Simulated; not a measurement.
# MnB: exchange against distance

MnB in the orthorhombic space group Pnma, a = 5.563 Å, b = 2.977 Å and c = 4.147 Å. The couplings belong to the ferromagnetic state, calculated with the PBE functional (a plane-wave cutoff of 420 eV and 6 × 10 × 8 k-points); the moments are 1.88 μB on Mn, counted near the atoms alone. They come from small turns of the moments, whose directions were held while everything else could respond. J is defined by E = −Σ J(ij) e(i)·e(j), with unit vectors along the moments and each pair counted twice, so positive values favour parallel moments.

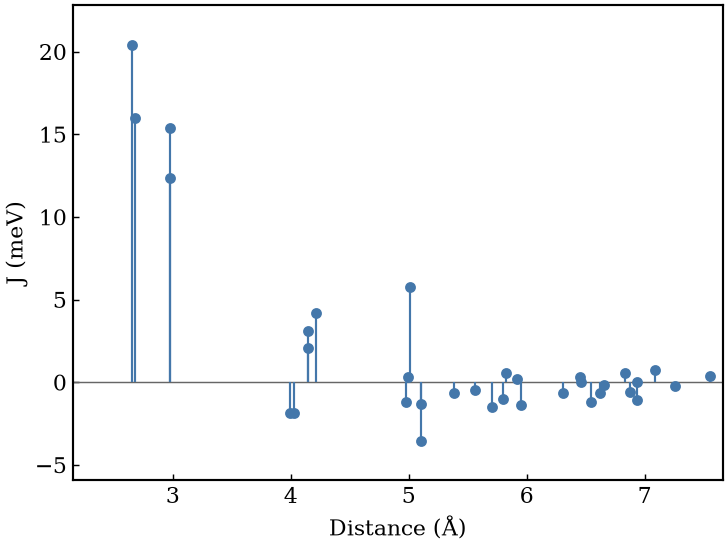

The strongest coupling, 20.4 meV, joins Mn–Mn pairs 2.66 Å apart (2 neighbours) and favours parallel moments. The next strongest, 16.0 meV at 2.68 Å, also favours parallel moments. No pair farther apart than 5.10 Å has more than a tenth of the largest coupling. Not all pairs are satisfied: 21 % of the summed |J| works against the order that the crystal takes in this run. As a check, another collinear order lies 178.6 meV a magnetic atom higher in a self-consistent run, and 202.8 meV by the couplings. The measured Curie temperature is about 546 K (PMC5338324).

The larger couplings, nearest first:

| pair | distance (Å) | neighbours | J (meV) |
| --- | --- | --- | --- |
| Mn–Mn | 2.66 | 2 | 20.4 |
| Mn–Mn | 2.68 | 4 | 16.0 |
| Mn–Mn | 2.98 | 4 | 12.4 to 15.4 |
| Mn–Mn | 3.99 | 2 | −1.87 |
| Mn–Mn | 4.15 | 4 | 2.09 to 3.10 |
| Mn–Mn | 4.21 | 4 | 4.22 |
| Mn–Mn | 5.01 | 2 | 5.75 |
| Mn–Mn | 5.10 | 8 | −3.53 to −1.32 |

Wall times of the underlying runs (PBE, spin-polarised, MnB, 8 atoms, k-mesh 6×10×8, cutoff 420 eV), all on 8 threads of Arm Neoverse V2, shared host:

| run | wall time |
| --- | --- |
| SCF | 11 s |
| SCF, exchange couplings and bands, from a saved state | 14 min |

Each time is that of one step. Some steps read the files of earlier runs, which need not all be listed here.
